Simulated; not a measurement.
# Migration path: V_F in KZnF₃

An F vacancy in KZnF₃ (Pm3̄m), in a supercell of 80 atoms with charge +1. A path for an F atom between two relaxed sites was found by the nudged elastic band method with three images, the highest of which climbs to the saddle (PBEsol). Points are images; the line only guides the eye.

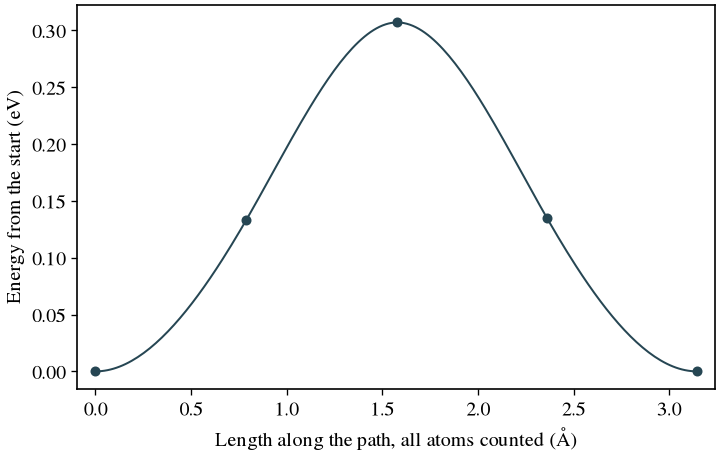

The barrier is 0.31 eV, the same both ways to within 0.01 eV. At the highest image the moving F atom is 1.86 Å from its nearest neighbour, a Zn atom, against 1.98 Å at the start. With an assumed attempt frequency of 10¹³ per second, that means about 1.4 × 10⁹ hops per second at 400 K. No image-charge correction is applied; it largely cancels along a path at fixed charge.

Values given without a source come from calculations.

Measured cost: 11 min on 8 threads of Arm Neoverse N1, shared host (nudged elastic band, PBEsol, K16Zn16F47, 79 atoms, charge +1, k-mesh 1×1×1, cutoff 420 eV).
